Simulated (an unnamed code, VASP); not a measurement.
# Cross-check of GaAs between VASP and the unnamed code

Wanted: the spread between two codes on one cell, functional and k mesh.

Method: plane waves, with VASP 6.6.1 beside it; relaxation of cell and atoms at r2SCAN with rVV10, in the unnamed code.

## (1) The structure

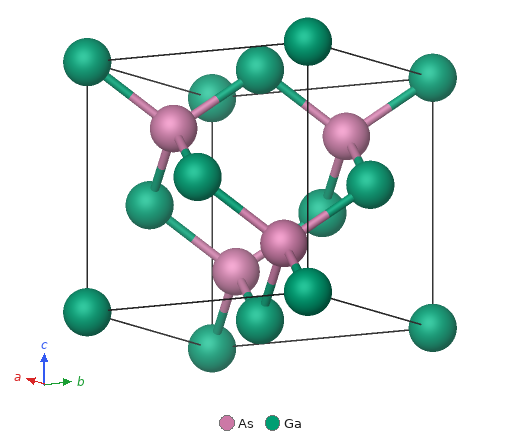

Start, viewed from a free direction; arsenic pink, gallium teal. This picture shows the conventional cell, with its axes. Bonds to atoms that aren't drawn are left out. Some periodic images of atoms are drawn too.

## (2) VASP: relaxation of cell and atoms, r2SCAN with rVV10

The relaxed volume is the usual yardstick between codes: its relative difference is about their pressure difference at one cell divided by the bulk modulus.

Lines of VASP's logs that name or quote its potential files are left out.

INCAR reads:

```
SYSTEM = GaAs
PREC = Accurate
ENCUT = 450
EDIFF = 1E-06
NELM = 100
ISMEAR = 0
SIGMA = 0.03
LREAL = .FALSE.
ALGO = Normal
METAGGA = R2SCAN
LUSE_VDW = .TRUE.
IVDW_NL = 2
BPARAM = 11.95
CPARAM = 0.0093
LASPH = .TRUE.
NBANDS = 15
LORBIT = 11
LWAVE = .FALSE.
LCHARG = .FALSE.
KPAR = 2
IBRION = 2
NSW = 50
ISIF = 3
EDIFFG = -0.01
```

POSCAR reads:

```
GaAs
1.0
    0.0000000000      2.8268500000      2.8268500000
    2.8268500000      0.0000000000      2.8268500000
    2.8268500000      2.8268500000      0.0000000000
As Ga
1 1
Direct
    0.7500000000      0.7500000000      0.7500000000
    0.0000000000      0.0000000000      0.0000000000
```

KPOINTS reads:

```
Automatic mesh
0
Gamma
6 6 6
0 0 0
```

The projector-augmented-wave data sets are As and Ga_d (PBE family, release 64).

Started as:

```bash
> mpirun -np 2 vasp_std
```

Numbers of over 12 decimals in the logs are rounded to 6 here.

What it wrote:

```text
[banner, memory and clock lines left out]
running    2 mpi-ranks, on    1 nodes
 distrk:  each k-point on    1 cores,    2 groups
 distr:  one band on    1 cores,    1 groups

 POSCAR found type information on POSCAR AsGa
 POSCAR found :  2 types and       2 ions
|                                                                             |
|               ----> ADVICE to this user running VASP <----                  |
|                                                                             |
|     You have switched on vdW-DFT.                                           |
|     This routine was written and supplied by Jiri Klimes. We recommend      |
|     that you carefully read and cite the following publications:            |
|       J. Klimes, D.R. Bowler, A. Michelides                                 |
|          J. Phys.: Cond Matt. 22 022201 (2010)                              |
|       J. Klimes, D.R. Bowler, A. Michelides                                 |
|          Phys. Rev. B. 83, 195131 (2011)                                    |
|     and references therein.                                                 |
|                                                                             |

|                                                                             |
|               ----> ADVICE to this user running VASP <----                  |
|                                                                             |
|     You enforced a specific xc type in the INCAR file but a different       |
|     [... a line on the potential file left out ...]
|     I HOPE YOU KNOW WHAT YOU ARE DOING!                                     |
|                                                                             |

 LDA part: xc-table for (None), standard interpolation
 POSCAR, INCAR and KPOINTS ok, starting setup
 FFT: planning ... GRIDC
 FFT: planning ... GRID_SOFT
 FFT: planning ... GRID
 WAVECAR not read
 entering main loop
       N       E                     dE             d eps       ncg     rms          rms(c)
Total rVV10 correction in eV:      0.5280746    21.2593024
Total rVV10 correction in eV:      0.5280746    21.2593024
DAV:   1     0.614322159809E+02    0.61432E+02   -0.88243E+03   496   0.157E+03
DAV:   2    -0.222328396303E+02   -0.83665E+02   -0.80078E+02   550   0.310E+02
DAV:   3    -0.284676773866E+02   -0.62348E+01   -0.62131E+01   578   0.680E+01
DAV:   4    -0.285669789518E+02   -0.99302E-01   -0.99288E-01   571   0.979E+00
DAV:   5    -0.285683073620E+02   -0.13284E-02   -0.13284E-02   592   0.102E+00    0.318E+00
Total rVV10 correction in eV:      0.5344141    21.2593009
Total rVV10 correction in eV:      0.5344141    21.2593009
DAV:   6    -0.264895612888E+02    0.20787E+01   -0.52542E-01   557   0.141E+01    0.191E+00
Total rVV10 correction in eV:      0.5443788    21.2593008
Total rVV10 correction in eV:      0.5443788    21.2593008
DAV:   7    -0.264801603616E+02    0.94009E-02   -0.16941E-01   571   0.353E+00    0.867E-01
Total rVV10 correction in eV:      0.5485248    21.2593009
Total rVV10 correction in eV:      0.5485248    21.2593009
DAV:   8    -0.264830680628E+02   -0.29077E-02   -0.81367E-03   543   0.751E-01    0.321E-01
Total rVV10 correction in eV:      0.5504725    21.2593009
Total rVV10 correction in eV:      0.5504725    21.2593009
DAV:   9    -0.264833183166E+02   -0.25025E-03   -0.13464E-03   580   0.423E-01    0.451E-02
Total rVV10 correction in eV:      0.5505876    21.2593009
Total rVV10 correction in eV:      0.5505876    21.2593009
DAV:  10    -0.264833216801E+02   -0.33635E-05   -0.11149E-04   550   0.769E-02    0.231E-02
Total rVV10 correction in eV:      0.5508712    21.2593009
Total rVV10 correction in eV:      0.5508712    21.2593009
DAV:  11    -0.264833155509E+02    0.61292E-05   -0.12271E-05   599   0.272E-02    0.247E-03
Total rVV10 correction in eV:      0.5508721    21.2593009
Total rVV10 correction in eV:      0.5508721    21.2593009
DAV:  12    -0.264833146551E+02    0.89579E-06   -0.37739E-07   429   0.954E-03
Total rVV10 correction in eV:      0.5508677    21.2593009
Total rVV10 correction in eV:      0.5508677    21.2593009
Total rVV10 correction in eV:      0.5508711    21.2593009
Total rVV10 correction in eV:      0.5508711    21.2593009
   1 F= -.26483315E+02 E0= -.26483315E+02  d E =-.264833E+02
 curvature:   0.00 expect dE= 0.000E+00 dE for cont linesearch  0.000E+00
 trial: gam= 0.00000 g(F)=  0.689E-43 g(S)=  0.182E-03 ort = 0.000E+00 (trialstep = 0.100E+01)
 search vector abs. value=  0.182E-03
 bond charge predicted
       N       E                     dE             d eps       ncg     rms          rms(c)
Total rVV10 correction in eV:      0.5509353    21.2593009
Total rVV10 correction in eV:      0.5509353    21.2593009
DAV:   1    -0.264852685247E+02   -0.19530E-02   -0.23587E-02   599   0.292E+00    0.256E-01
Total rVV10 correction in eV:      0.5505461    21.2593008
Total rVV10 correction in eV:      0.5505461    21.2593008
DAV:   2    -0.264838103083E+02    0.14582E-02   -0.22811E-03   599   0.109E+00    0.120E-01
Total rVV10 correction in eV:      0.5502395    21.2593008
Total rVV10 correction in eV:      0.5502395    21.2593008
DAV:   3    -0.264834287373E+02    0.38157E-03   -0.41575E-04   599   0.439E-01    0.252E-02
Total rVV10 correction in eV:      0.5501596    21.2593008
Total rVV10 correction in eV:      0.5501596    21.2593008
DAV:   4    -0.264833875061E+02    0.41231E-04   -0.57685E-05   581   0.116E-01    0.522E-03
Total rVV10 correction in eV:      0.5501587    21.2593008
Total rVV10 correction in eV:      0.5501587    21.2593008
DAV:   5    -0.264833853563E+02    0.21498E-05   -0.21763E-06   532   0.180E-02    0.434E-03
Total rVV10 correction in eV:      0.5501477    21.2593008
Total rVV10 correction in eV:      0.5501477    21.2593008
DAV:   6    -0.264833819665E+02    0.33898E-05   -0.90701E-07   303   0.130E-02    0.913E-04
Total rVV10 correction in eV:      0.5501448    21.2593008
Total rVV10 correction in eV:      0.5501448    21.2593008
DAV:   7    -0.264833824012E+02   -0.43471E-06   -0.13984E-07   303   0.444E-03
Total rVV10 correction in eV:      0.5501439    21.2593008
Total rVV10 correction in eV:      0.5501439    21.2593008
Total rVV10 correction in eV:      0.5501427    21.2593008
Total rVV10 correction in eV:      0.5501427    21.2593008
   2 F= -.26483382E+02 E0= -.26483382E+02  d E =-.677461E-04
 trial-energy change:   -0.000068  1 .order   -0.000039   -0.000182    0.000105
 step:   0.7496(harm=  0.6345)  dis= 0.00000  next Energy=   -26.483395 (dE=-0.804E-04)
 bond charge predicted
       N       E                     dE             d eps       ncg     rms          rms(c)
Total rVV10 correction in eV:      0.5501267    21.2593008
Total rVV10 correction in eV:      0.5501267    21.2593008
DAV:   1    -0.264835197025E+02   -0.13774E-03   -0.14877E-03   592   0.738E-01    0.642E-02
Total rVV10 correction in eV:      0.5502241    21.2593008
Total rVV10 correction in eV:      0.5502241    21.2593008
DAV:   2    -0.264834212697E+02    0.98433E-04   -0.14192E-04   599   0.269E-01    0.303E-02
Total rVV10 correction in eV:      0.5503015    21.2593008
Total rVV10 correction in eV:      0.5503015    21.2593008
DAV:   3    -0.264833929947E+02    0.28275E-04   -0.26747E-05   599   0.111E-01    0.623E-03
Total rVV10 correction in eV:      0.5503211    21.2593008
Total rVV10 correction in eV:      0.5503211    21.2593008
DAV:   4    -0.264833911144E+02    0.18803E-05   -0.36268E-06   536   0.297E-02    0.135E-03
Total rVV10 correction in eV:      0.5503215    21.2593008
Total rVV10 correction in eV:      0.5503215    21.2593008
DAV:   5    -0.264833916007E+02   -0.48634E-06   -0.13347E-07   275   0.490E-03
Total rVV10 correction in eV:      0.5503244    21.2593008
Total rVV10 correction in eV:      0.5503244    21.2593008
Total rVV10 correction in eV:      0.5503241    21.2593008
Total rVV10 correction in eV:      0.5503241    21.2593008
   3 F= -.26483392E+02 E0= -.26483392E+02  d E =-.769456E-04
 curvature:  -0.29 expect dE=-0.708E-06 dE for cont linesearch -0.708E-06
 trial: gam=-0.10316 g(F)=  0.303E-44 g(S)=  0.248E-05 ort = 0.212E-04 (trialstep = 0.950E+00)
 search vector abs. value=  0.339E-07
 reached required accuracy - stopping structural energy minimisation
```

From OUTCAR (step 2):

```text
ion  position               nearest neighbor table
   1  0.750  0.750  0.750-   2 2.45   2 2.45   2 2.45   2 2.45
   2  0.000  0.000  0.000-   1 2.45   1 2.45   1 2.45   1 2.45

  LATTYP: Found a face centered cubic cell.
 ALAT       =     5.6537000000

 Subroutine GETGRP returns: Found 24 space group operations
 (whereof 24 operations were pure point group operations)

The static configuration has the point symmetry T_d .

 Found     16 irreducible k-points:

   k-points           NKPTS =     16   k-points in BZ     NKDIM =     16   number of bands    NBANDS=     15

   dimension x,y,z NGX =    28 NGY =   28 NGZ =   28
   dimension x,y,z NGXF=    56 NGYF=   56 NGZF=   56

   ENCUT  =  450.0 eV  33.07 Ry    5.75 a.u.   6.91  6.91  6.91*2*pi/ulx,y,z

   NELECT =      18.0000    total number of electrons

 k-points in reciprocal lattice and weights: Automatic mesh
   0.00000000  0.00000000  0.00000000       0.005
   0.16666667  0.00000000  0.00000000       0.037
   0.33333333  0.00000000  0.00000000       0.037
   0.50000000  0.00000000  0.00000000       0.019
   0.16666667  0.16666667  0.00000000       0.028
   0.33333333  0.16666667  0.00000000       0.111
   0.50000000  0.16666667  0.00000000       0.111
  -0.33333333  0.16666667  0.00000000       0.111
  -0.16666667  0.16666667  0.00000000       0.056
[...]
-0.33333333  0.33333333  0.16666667       0.111
  -0.33333333  0.50000000  0.16666667       0.056

 average (electrostatic) potential at core
       1 -54.8916       2 -71.2258

 E-fermi :   3.9041

 k-point     1 :       0.0000    0.0000    0.0000
  band No.  band energies     occupation
    ...
      5     -11.4424      2.00000
      6      -9.5357      2.00000
      7       3.7032      2.00000
      8       3.7032      2.00000
      9       3.7032      2.00000
     10       4.7067      0.00000
     11       7.7255      0.00000
     12       7.7257      0.00000
     13       7.7257      0.00000
     14      11.8573      0.00000
    ...

 k-point     2 :       0.1667    0.0000    0.0000
  band No.  band energies     occupation
    ...
      5     -11.4425      2.00000
      6      -9.1957      2.00000
      7       0.9972      2.00000
      8       3.3082      2.00000
      9       3.3082      2.00000
     10       5.7122      0.00000
     11       8.2972      0.00000
     12       8.2973      0.00000
     13       8.7816      0.00000
     14      13.2288      0.00000
    ...

 k-point     3 :       0.3333    0.0000    0.0000
  band No.  band energies     occupation
    ...
      5     -11.4407      2.00000
      6      -8.3206      2.00000
      7      -1.8161      2.00000
      8       2.7369      2.00000
      9       2.7370      2.00000
     10       5.2682      0.00000
     11       8.7297      0.00000
     12       8.7298      0.00000
     13      11.4535      0.00000
     14      13.0288      0.00000
    ...

  Total       -0.0058517     -0.0058517     -0.0058517     -0.0000000      0.0000000      0.0000000
  in kB       -0.2080809     -0.2080809     -0.2080809     -0.0000000      0.0000000      0.0000000
  external PRESSURE =      -0.2080809 kB  Pullay stress =       0.0000000 kB

  energy-cutoff  :      450.00
  volume of cell :       45.06
      direct lattice vectors                 reciprocal lattice vectors
     0.000000000  2.824289426  2.824289426    -0.177035680  0.177035680  0.177035680
     2.824289426 -0.000000000  2.824289426     0.177035680 -0.177035680  0.177035680
     2.824289426  2.824289426 -0.000000000     0.177035680  0.177035680 -0.177035680

 POSITION                                       TOTAL-FORCE (eV/Angst)
 -----------------------------------------------------------------------------------
      4.23643      4.23643      4.23643         0.000000     -0.000000      0.000000
      0.00000      0.00000      0.00000        -0.000000      0.000000     -0.000000
 -----------------------------------------------------------------------------------
    total drift:                                0.000012      0.000012      0.000012

  FREE ENERGIE OF THE ION-ELECTRON SYSTEM (eV)
  ---------------------------------------------------
  free  energy   TOTEN  =       -26.4833916007 eV

  energy  without entropy=      -26.4833916007  energy(sigma->0) =      -26.48339160

 reached required accuracy - stopping structural energy minimisation

 total charge
# of ion       s       p       d       tot
------------------------------------------
    1        1.200   1.642   0.032   2.874
    2        0.843   0.799  10.000  11.642
--------------------------------------------------
tot          2.043   2.441  10.032  14.516

[... 3 further parts left out ...]
```

CONTCAR:

```
GaAs
   1.00000000000000
     0.0000000000000000    2.8242894262146678    2.8242894262146678
     2.8242894262146678   -0.0000000000000000    2.8242894262146678
     2.8242894262146678    2.8242894262146678   -0.0000000000000000
  As              Ga
     1     1
Direct
     0.7500000000000000    0.7500000000000000    0.7500000000000000
     0.0000000000000000    0.0000000000000000    0.0000000000000000
```

(Part 1 of 2 ends here.)

[Lines on the potential files, build, host, timing and source positions are cut from VASP's logs without a mark.]

[Logs are printed without paths, hosts, clocks, repeated set-up lines and the standing remarks that a program may print on its own settings, such as how far it seeks lower states.]

[Hosts, paths, dates, database ids (printed as entryN), source tags and the programs' standing remarks are cut or masked in the printed files.]
